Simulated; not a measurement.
## KNbO3 (Amm2): the dielectric response by several routes

Aim: the electronic dielectric constant of KNbO3 (Amm2) by perturbation theory, a sum over states and the RPA step of G0W0.

Main program and level: unnamed code; linear response on LDA, plane waves, PAW.

### 1. Starting point

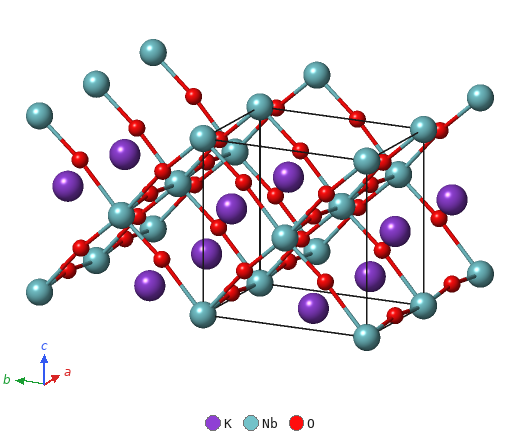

Start, viewed from a free direction; potassium purple, niobium teal, oxygen red. 2×2×1 cells are drawn. This picture shows the conventional cell, with its axes. Some periodic images of atoms are drawn too.

Geometry: measured cell, ions relaxed with LDA. The runs that relaxed it are not among those shown. The default PAW set here is soft_2. Its files were made with PBE.

### 2. Response to a homogeneous field

ε∞ sets how strongly the crystal screens. Perturbation theory gives it with local fields and without a sum over empty bands.

This step: dielectric response by perturbation theory, LDA, plane waves, PAW.

input.yaml

```yaml
crystal:
  lattice:
    - [3.971, 0.0, 0.0]
    - [0.0, 2.8485, 2.86]
    - [0.0, -2.8485, 2.86]
  atoms:
    - { symbol: K, position: [0.5, 0.5108966828, 0.5108966828] }
    - { symbol: Nb, position: [0.0, -0.0002492975, -0.0002492975] }
    - { symbol: O, position: [0.5, 0.0333973581, 0.0333973581] }
    - { symbol: O, position: [0.0, 0.5347895256, 0.0291657309] }
    - { symbol: O, position: [0.0, 0.0291657309, 0.5347895256] }
kpoints:
  mp_grid: { grid: [6, 6, 6] }
hamiltonian:
  xc: lda
scf:
  occupations: { method: fixed }
dielectric: {}
```

Command:

```bash
dft run input.yaml --threads 3 --pin off --max-ram 92160MiB --backend cuda --events-out ev --progress --plain --runs-dir out --devices 1 --max-vram 13GiB  # rebuilt from the run's record
```

Numbers of over 12 decimals in the logs are rounded to 6 here.

Log:

```text
GPUs: using 1 of 1 available (devices: 1).
Engine: dft, x86_64-unknown-linux-gnu
Pseudopotentials: kind: paw
Pseudopotential: K, paw, valence charge 9, recommended cutoff 420 eV (normal), K.paw
Pseudopotential: Nb, paw, valence charge 13, recommended cutoff 420 eV (normal), Nb.paw
Pseudopotential: O, paw, valence charge 6, recommended cutoff 420 eV (normal), O.paw
Functional definition: SPW92
  exchange = slater_x
  correlation = pw_c
device memory: the entry about to start is reckoned to put 2.2 GiB on a device that reports 26.0 GiB free (of which the cap on the GPU budget leaves the run 13.0 GiB)
GPU FFT provider: cuFFT
GPU libraries: cuBLAS 13.8.2, cuFFT 12.4.0, cuSOLVER 12.3.4
Crystal: 5 atoms, lattice volume = 64.701 Å³
Basis set: ecut = 420 eV, 1277 PW (Γ), exchange–correlation on 54×54×54 points (8 copies of the dense FFT grid, shifted against one another)
Bands: 25, of which v1, the nominal top of the filled ones, is band 20 counted from 1 (19 counted from 0)
Symmetry: 4 space group operations
k-points: 112 of 216 (irreducible under 1 space group operation, time reversal used)
Non-local potential: K, projectors of the file, l = 0: 3, l = 1: 2, l = 2: 2
Non-local potential: Nb, projectors of the file, l = 0: 3, l = 1: 2, l = 2: 2, l = 3: 1
Non-local potential: O, projectors of the file, l = 0: 2, l = 1: 2, l = 2: 1
PAW form: soft (Blöchl's): semilocal exchange-correlation on the pseudo side does not see the compensation charge
PAW frozen core: K, regenerated for the run's functional, and the local potential with it (the file was generated under x = pbe(κ = 0.804, μ = 0.219515), c = pbe(β = 0.066725))
PAW frozen core: Nb, regenerated for the run's functional, and the local potential with it (the file was generated under x = pbe(κ = 0.804, μ = 0.219515), c = pbe(β = 0.066725))
PAW frozen core: O, regenerated for the run's functional, and the local potential with it (the file was generated under x = pbe(κ = 0.804, μ = 0.219515), c = pbe(β = 0.066725))
PAW one-centre angular grid: K, 110 points (default); XC on 64 Gauss nodes
PAW one-centre angular grid: Nb, 590 points (default); XC on 64 Gauss nodes
PAW one-centre angular grid: O, 110 points (default); XC on 64 Gauss nodes
Initial density: superposition of atomic densities (neutral atoms: chi_scale 0, normalization atom), corrected by the library's trained network
Initial wavefunctions: pseudopotential atomic-orbital guess
GPU buffer pool allocated for 19683 grid points (all kernels)
GPU transforms: local potential and band sums: pruned to the plane-wave sphere, on 27×27×27
Functional: x = slater, c = lda
SCF iter   1: F=—  HF=-7610.302434 eV  |F-HF|=—  |Δ(HF+E_count)|=         —  Δρ=1.89e-2  dr2=2.13e-1  ethr=1.77e-3  ⟨swp⟩=4.8  Hψ=11740  notcnv=0  defer=295
preconditioner: auto → Resta (q_TF=auto, 2.518 Å⁻¹)  ε∞=5.3  [insulator: Δε(μ)=1.719 eV  Ē_g=12.235 eV  n_scr=18 (ndim 8)  ℏωp=25.3 eV  f_vac=0.015  ε∞_Penn≈5.3]
SCF iter   2: F=—  HF=-7610.262694 eV  |F-HF|=—  |Δ(HF+E_count)|=   3.97e-2  Δρ=7.79e-3  dr2=3.00e-2  ethr=5.31e-4  ⟨swp⟩=2.1  Hψ=5008  notcnv=0  defer=290
SCF iter   3: F=—  HF=-7610.256560 eV  |F-HF|=—  |Δ(HF+E_count)|=   6.13e-3  Δρ=2.94e-3  dr2=3.84e-3  ethr=7.51e-5  ⟨swp⟩=2.0  Hψ=4137  notcnv=0  defer=332
SCF iter   4: F=—  HF=-7610.255437 eV  |F-HF|=—  |Δ(HF+E_count)|=   1.12e-3  Δρ=4.84e-4  dr2=1.34e-4  ethr=9.61e-6  ⟨swp⟩=2.5  Hψ=4662  notcnv=0  defer=336
SCF iter   5: F=—  HF=-7610.255378 eV  |F-HF|=—  |Δ(HF+E_count)|=   5.87e-5  Δρ=3.90e-4  dr2=8.30e-5  ethr=3.36e-7  ⟨swp⟩=2.0  Hψ=4293  notcnv=0  defer=131
SCF iter   6: F=—  HF=-7610.255387 eV  |F-HF|=—  |Δ(HF+E_count)|=   8.57e-6  Δρ=6.05e-5  dr2=2.61e-6  ethr=2.08e-7  ⟨swp⟩=2.0  Hψ=4124  notcnv=0  defer=112
SCF iter   7: F=—  HF=-7610.255511 eV  |F-HF|=—  |Δ(HF+E_count)|=   1.25e-4  Δρ=1.97e-5  dr2=2.74e-7  ethr=6.51e-9  ⟨swp⟩=2.5  Hψ=4183  notcnv=0  defer=112
SCF iter   8: F=—  HF=-7610.255511 eV  |F-HF|=—  |Δ(HF+E_count)|=   4.48e-9  Δρ=3.75e-6  dr2=7.94e-9  ethr=6.84e-10  ⟨swp⟩=2.8  Hψ=4062  notcnv=0  defer=112
SCF iter   9: F=-7610.255511 eV  HF=-7610.255511 eV  |F-HF|=2.55e-11  |Δ(HF+E_count)|=  4.37e-11  Δρ=4.16e-7  dr2=7.24e-11  ethr=1.00e-12  ⟨swp⟩=7.4  Hψ=13329  notcnv=0
SCF 1 converged in 9 iterations: F = -7610.255511 eV  dr2 = 7.24e-11
  greatest PAW one-centre occupation: 0.998 electrons in one spin orbital (limit 2), on the Nb atom at site 1 (counted from 0), in its partial waves of l = 0
the response reads at least the filled bands of the reference SCF and the lowest empty band at each k-point, and that SCF's band table does not vouch for those bands. The notice of the band table in this run's record says why
device memory: the entry about to start is reckoned to put 0.3 GiB on a device that reports 26.0 GiB free (of which the cap on the GPU budget leaves the run 12.9 GiB)
NSCF: frozen V_eff on 1 k-points
device memory: the entry about to start is reckoned to put 0.3 GiB on a device that reports 26.0 GiB free (of which the cap on the GPU budget leaves the run 12.9 GiB)
NSCF: frozen V_eff on 1 k-points
device memory: the entry about to start is reckoned to put 0.1 GiB (of the 0.1 GiB reckoned in all, the device holds 0.1 GiB already) on a device that reports 26.0 GiB free (of which the cap on the GPU budget leaves the run 12.9 GiB)
device memory: the entry about to start is reckoned to put 1.1 GiB (of the 1.1 GiB reckoned in all, the device holds 0.1 GiB already) on a device that reports 26.0 GiB free (of which the cap on the GPU budget leaves the run 12.9 GiB)
DFPT response loops at Γ: preconditioner auto → none (the input reference at scf.mixing.eps_inf says where Resta's filter doesn't serve); β = 0.50; Broyden in place of MSR1
── the response to a field inside a basis, on 8×8×8 k-points: an SCF that follows is theirs, and a resumed run solves both again ──
device memory: the entry about to start is reckoned to put 0.2 GiB on a device that reports 28.0 GiB free (of which the cap on the GPU budget leaves the run 12.9 GiB)
GPU FFT provider: cuFFT
GPU libraries: cuBLAS 13.8.2, cuFFT 12.4.0, cuSOLVER 12.3.4
Bands: 21, of which v1, the nominal top of the filled ones, is band 20 counted from 1 (19 counted from 0)
k-points: 80 of 512 (time reversal used)
Initial density: handed on by an earlier stage of this run
Initial wavefunctions: pseudopotential atomic-orbital guess (no wavefunctions were taken with the density)
GPU buffer pool allocated for 19683 grid points (all kernels)
GPU transforms: band sums: pruned to the plane-wave sphere, on 27×27×27
Eigensolver: Dense (80 Hₖ)
SCF iter   1: F=—  HF=-7610.259893 eV  |F-HF|=—  |Δ(HF+E_count)|=         —  Δρ=7.08e-4  dr2=5.74e-5  ethr=1.00e-1
preconditioner: auto → Resta (q_TF=auto, 2.518 Å⁻¹)  ε∞=7.1  [insulator: Δε(μ)=2.207 eV  Ē_g=10.280 eV  n_scr=18 (ndim 8)  ℏωp=25.3 eV  f_vac=0.012  ε∞_Penn≈7.1]
SCF iter   2: F=—  HF=-7610.259877 eV  |F-HF|=—  |Δ(HF+E_count)|=   1.63e-5  Δρ=3.26e-4  dr2=2.18e-5  ethr=1.44e-7
SCF iter   3: F=—  HF=-7610.259873 eV  |F-HF|=—  |Δ(HF+E_count)|=   3.32e-6  Δρ=1.56e-4  dr2=2.58e-6  ethr=5.44e-8
SCF iter   4: F=-7610.259873 eV  HF=-7610.259873 eV  |F-HF|=5.30e-8  |Δ(HF+E_count)|=   5.34e-7  Δρ=1.15e-5  dr2=7.84e-8  ethr=6.44e-9
SCF 1 converged in 4 iterations: F = -7610.259873 eV  dr2 = 7.84e-8
device memory: the entry about to start is reckoned to put 0.1 GiB (of the 0.1 GiB reckoned in all, the device holds 0.1 GiB already) on a device that reports 27.4 GiB free (of which the cap on the GPU budget leaves the run 12.9 GiB)
device memory: the entry about to start is reckoned to put 1.6 GiB on a device that reports 26.1 GiB free (of which the cap on the GPU budget leaves the run 12.9 GiB)
DFPT response loops at Γ: mixed as the last ones told, above
SCF converged after 9 iterations
Free energy (F): -7610.255511 eV
Harris-Foulkes:  -7610.255511 eV  (|F-HF|=2.55e-11)
Internal energy: -7610.255511 eV  (E = F + TS)
E sigma→0 (E₀):  -7610.255511 eV
Fermi energy:    7.870803 eV
--- Per-component energies (eV) ---
  E_band       = -236.755164
  E_kinetic    = 1170.597315
  E_local      = -2408.465123  (includes V_loc(G=0)·N_el)
  E_nonlocal   = 283.709122
  E_hartree    = 811.728021
  E_xc         = -525.611520
  E_vxc        = -656.722531  (∫ρ·V_xc dr)
  E_paw        = -4147.150547  (= ΣΔE_a)
  E_vpaw       = -249.337365  (= ΣTr[D̂ρ^β])
  E_aug_tail   = 0.007423  (compensation charges beyond the density's cutoff)
  E_ewald      = -2796.044160
  E_core_change = 0.973959  (= ΣΔE_core)
  E_smearing   = -0.000000  (= −TS)
  E_closure    = 0.000000  (closes the sum)
  Σ components = -7610.255511   (vs F -7610.255511, Δ=0.00e0)
--- Band table (eV; the first three rows and the last of 112) ---
  k-point 0: bands = [... 16 lower, 6.7251, 6.7272, 6.8941, 7.0227, 9.8351, 10.1831, 10.2691, 13.6689, ... 1 higher]
  k-point 1: bands = [... 16 lower, 6.5687, 6.6662, 6.7097, 6.9870, 9.9978, 10.6345, 10.6828, 13.6926, ... 1 higher]
  k-point 2: bands = [... 16 lower, 6.0831, 6.4131, 6.6832, 6.9641, 10.0798, 11.6802, 11.6977, 13.6918, ... 1 higher]
  k-point 111: bands = [... 16 lower, 4.0721, 7.7389, 7.8469, 7.8708, 13.1397, 13.2360, 13.3919, 16.4020, ... 1 higher]
--- Dielectric response (ions clamped): 3 representative field directions + reference, inside a basis on a mesh of 512 k-points (Σ response iterations 18) ---
  ε∞ (high-frequency dielectric tensor):
        5.960007    -0.000000     0.000000
       -0.000000     5.445834    -0.000000
        0.000000    -0.000000     5.076540
  Born effective charges Z* (e; rows j = field, columns β = displacement):
    site 0:
         1.14170   -0.00000    0.00000
        -0.00000    1.18369   -0.00000
         0.00000   -0.00000    1.16168
    site 1:
         8.88195   -0.00000    0.00000
        -0.00000    7.94949    0.00000
         0.00000   -0.00000    7.04471
    site 2:
        -6.81827    0.00000    0.00000
         0.00000   -1.46408   -0.00000
         0.00000   -0.00000   -1.51154
    site 3:
        -1.60269    0.00000   -0.00000
        -0.00000   -3.83455   -2.23800
        -0.00000   -2.06879   -3.34742
    site 4:
        -1.60269    0.00000   -0.00000
         0.00000   -3.83455    2.23800
        -0.00000    2.06879   -3.34742
  Z* charge neutrality: 6.429e-4 e pre-enforcement
  solved inside a basis spanned on kpoints, on 8×8×8 k-points, its susceptibility summed on 10×10×10: ε∞ is read to err by 1.7e-2, Z* by 3.9e-2 e (field_mesh: kpoints solves on kpoints); Z* is corrected for what the basis lacks
```

It took 25 s on 1 × NVIDIA H100 80GB HBM3 (shared by 6 runs) with 3 threads of AMD EPYC 7R13 (Zen 3), shared host; peak memory 1.7 GiB; 45 s of CPU time.

Numbers from this step:

- stated error of ε∞: 0.017

One over ε∞ averages 0.18, somewhat under the quarter of exact exchange in PBE0.

High-frequency dielectric tensor:

```
5.96 0.00 0.00
0.00 5.45 0.00
0.00 0.00 5.08
```

Born effective charge (e), principal values of the symmetric part by kind of site:

| atom | atoms with these values | low | middle | high | mean |
| --- | --- | --- | --- | --- | --- |
| K1 | 1 | 1.14 | 1.16 | 1.18 | 1.16 |
| Nb2 | 1 | 7.04 | 7.95 | 8.88 | 7.96 |
| O3 | 1 | -6.82 | -1.51 | -1.46 | -3.26 |
| O4 | 2 | -5.76 | -1.60 | -1.42 | -2.93 |

In full for O3:

```
-6.82  0.00  0.00
 0.00 -1.46  0.00
 0.00  0.00 -1.51
```

### 3. Independent-particle spectrum

The independent-particle spectrum shows where the oscillator strength lies, before excitons and local fields.

This step: independent-particle optics on LDA, plane waves, PAW.

Edit input.yaml of step 2 so:

```diff
@@ -17,2 +17,4 @@
   occupations: { method: fixed }
-dielectric: {}
+  n_extra_bands: 44
+output:
+  optics: { e_range: [0, 25], de: 0.1, sigma: 0.2 }
```

Log:

```text
[...]
GPUs: using 1 of 1 available (devices: 1).
[...]
GPU FFT provider: cuFFT
GPU libraries: cuBLAS 13.8.2, cuFFT 12.4.0, cuSOLVER 12.3.4
Crystal: 5 atoms, lattice volume = 64.701 Å³
Basis set: ecut = 420 eV, 1277 PW (Γ)
Bands: 64, of which v1, the nominal top of the filled ones, is band 20 counted from 1 (19 counted from 0)
Symmetry: 4 space group operations
[...]
k-points: 52 of 216 (time reversal used)
[...]
GPU buffer pool allocated for 19683 grid points (all kernels)
[...]
SCF iter   1: F=—  HF=-7610.302677 eV  |F-HF|=—  |Δ(HF+E_count)|=         —  Δρ=1.88e-2  dr2=2.10e-1  ethr=1.77e-3  ⟨swp⟩=4.0  Hψ=12121  notcnv=0  defer=2104
[...]
SCF iter  10: F=-7610.255509 eV  HF=-7610.255509 eV  |F-HF|=0.00e0  |Δ(HF+E_count)|=  6.55e-11  Δρ=6.03e-8  dr2=1.77e-12  ethr=1.00e-12  ⟨swp⟩=11.5  Hψ=23130  notcnv=0
SCF 1 converged in 10 iterations: F = -7610.255509 eV  dr2 = 1.77e-12
[...]
Optics k sum: 0 of 52 k-points
Optics k sum: 3 of 52 k-points
[...]
Optics k sum: 52 of 52 k-points
[...]
SCF converged after 10 iterations
Free energy (F): -7610.255509 eV
[...]
Internal energy: -7610.255509 eV  (E = F + TS)
E sigma→0 (E₀):  -7610.255509 eV
Fermi energy:    7.870803 eV
[...]
--- Band table (eV; the first three rows and the last of 52) ---
  k-point 0: bands = [... 16 lower, 6.7251, 6.7272, 6.8941, 7.0227, 9.8351, 10.1831, 10.2691, 13.6689, ... 40 higher]
  k-point 1: bands = [... 16 lower, 6.5687, 6.6662, 6.7097, 6.9870, 9.9978, 10.6345, 10.6828, 13.6926, ... 40 higher]
  k-point 2: bands = [... 16 lower, 6.0831, 6.4131, 6.6832, 6.9641, 10.0798, 11.6802, 11.6977, 13.6918, ... 40 higher]
  k-point 51: bands = [... 16 lower, 4.0721, 7.7389, 7.8469, 7.8708, 13.1397, 13.2360, 13.3919, 16.4020, ... 40 higher]
```

Wall time 65 s (1 × NVIDIA H100 80GB HBM3 (shared by 6 runs) with 3 threads); peak memory 1.5 GiB; 2.2 min of CPU time.

Numbers from this step:

```yaml
eps_infinity_without_local_fields_xx_yy_zz: 6.169, 5.954, 5.547
electrons_in_the_f_sum_xx_yy_zz: 28.50, 28.48, 28.49
bands_in_the_explicit_sum_the_static_value_is_completed_to_all_bands: 64
```

The sum gives ε∞ = 6.17, 5.95 and 5.55 without local fields.

The ε₂ has structure finer than the step of the table below, so its rows give means over 1 eV, whole bins alone (the curve runs from 0 to 25 eV). Peaks (eV: height): xx 5.1: 9.24, 8.3: 4.50, 21.7: 4.43; yy 5.2: 10.0, 8.1: 5.32, 20.2: 3.05, 21.7: 4.37; zz 5.2: 8.61, 8.1: 5.06, 20.2: 3.06, 21.7: 4.12.

Independent particles, no local fields, Gaussian width 0.2 eV. ε₂ against photon energy; means over each step:

| photon energy (eV) | xx | yy | zz |
| --- | --- | --- | --- |
| 2 | 3.6e-4 | 1.8e-5 | 0 |
| 3 | 3.45 | 1.05 | 0.809 |
| 4 | 7.39 | 7.27 | 5.83 |
| 5 | 8.08 | 8.94 | 7.81 |
| 6 | 1.77 | 2.26 | 2.20 |
| 7 | 1.41 | 2.23 | 2.40 |
| 8 | 3.53 | 4.51 | 4.30 |
| 9 | 3.95 | 3.85 | 4.04 |
| 10 | 3.36 | 3.40 | 3.42 |
| 11 | 2.26 | 2.22 | 2.16 |
| 12 | 2.02 | 1.91 | 2.03 |
| 13 | 1.88 | 2.02 | 1.90 |
| 14 | 1.51 | 1.47 | 1.50 |
| 15 | 0.942 | 1.04 | 0.996 |
| 16 | 1.02 | 1.01 | 1.05 |
| 17 | 1.24 | 1.14 | 1.19 |
| 18 | 1.30 | 1.19 | 1.25 |
| 19 | 1.89 | 1.69 | 1.82 |
| 20 | 2.91 | 2.89 | 2.95 |
| 21 | 2.67 | 2.61 | 2.69 |
| 22 | 2.89 | 2.99 | 2.82 |
| 23 | 1.18 | 1.20 | 1.16 |
| 24 | 1.03 | 0.959 | 1.04 |

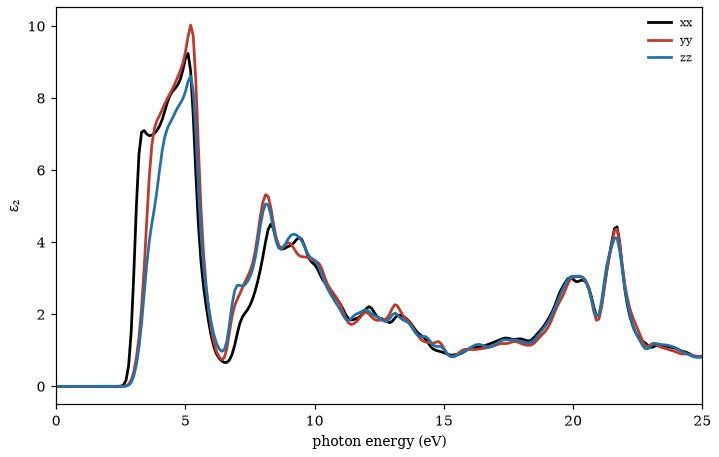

ε₂ against photon energy.

(Part 1 of 2 ends here.)

[Paths, hosts, dates, memory and timing lines, banners, echoed tables and standing remarks are left out of the program output.]

[Logs are printed without paths, hosts, clocks, repeated set-up lines and the standing remarks that a program may print on its own settings, such as how far it seeks lower states.]

[Runs of the session that timed out or met a known fault of the program may be left out.]

[Cells called generated may have been cut or substituted from an entry of the Crystallography Open Database or the Materials Project.]

[Hosts, paths, dates, database ids (printed as entryN), source tags and the programs' standing remarks are cut or masked in the printed files.]
